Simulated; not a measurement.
# Bi₂Pt: crystal structure

Insizwaite (Bi₂Pt) (space group Pa3̄, No. 205), with a = 6.722 Å. This is the relaxed structure, by PBEsol.

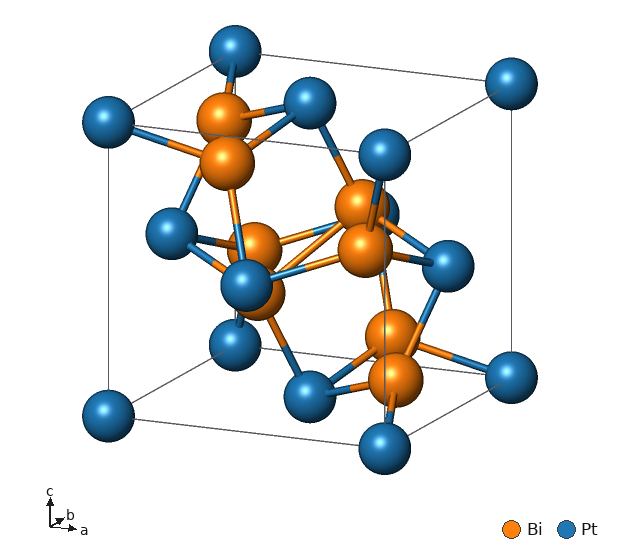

Thin lines mark the conventional cell.

Each Bi has three Pt and one Bi neighbours, three at 2.78 Å and one at 3.02 Å. Each Pt has six Bi neighbours, 2.78 Å away, at the corners of a distorted octahedron.

The conventional cell holds 4 formula units in 303.7 Å³, which makes a density of 13.41 g/cm³.

Measured cost: 74 s on 4 threads of Arm Neoverse V1, shared host (cell relaxation, PBEsol, Bi2Pt, 12 atoms, k-mesh 6×6×6, cutoff 420 eV).
